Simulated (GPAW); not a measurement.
# The Cu K absorption edge of CuAu

CuAu (space group P4/mmm, No. 123), with a = 2.811 Å and c = 3.685 Å. The absorbing Cu atom has eight Au at 2.71 Å and four Cu at 2.81 Å as nearest neighbours. GPAW gave the spectrum, with LDA and dipole transitions into the empty bands. One of the 16 atoms of the repeated cell carries a core hole, and the excited electron sits in the lowest empty state. The lines are broadened by a Gaussian of 1.55 eV full width that widens to 3.5 eV at 25 eV.

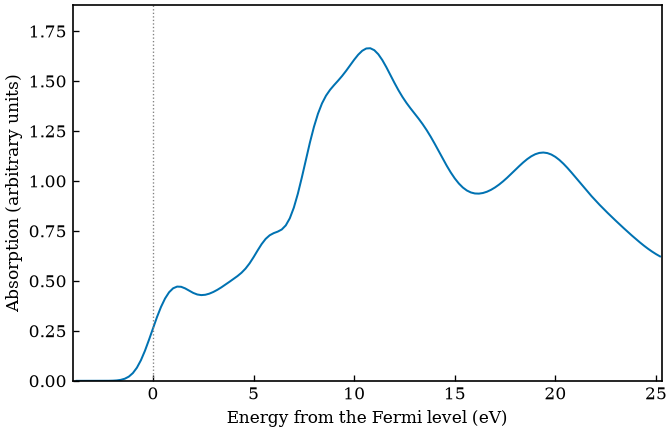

The curve maps the empty p states around the Cu atom, as the electron comes from a 1s level. The curve peaks 10.7 eV above the Fermi level, with others at 1.3 eV and 19.4 eV (28 % and 69 % of its height). Only 6.7 Å part a hole from its images, so a larger cell could change the shape somewhat.

Values given without a source come from calculations.

What the underlying runs cost (GPAW, LDA, CuAu, cutoff 430 eV), all on 4 MPI ranks of Arm Neoverse V2, shared host:

| run | atoms | k-mesh | spectrum's k-mesh | empty bands | core hole | wall time |
| --- | --- | --- | --- | --- | --- | --- |
| SCF | 2 | 9×9×7 | – | – | – | 8.8 s |
| core-level spectrum | 16 | 5×5×5 | 5×5×5 | 141 | XCH | 9.5 min |
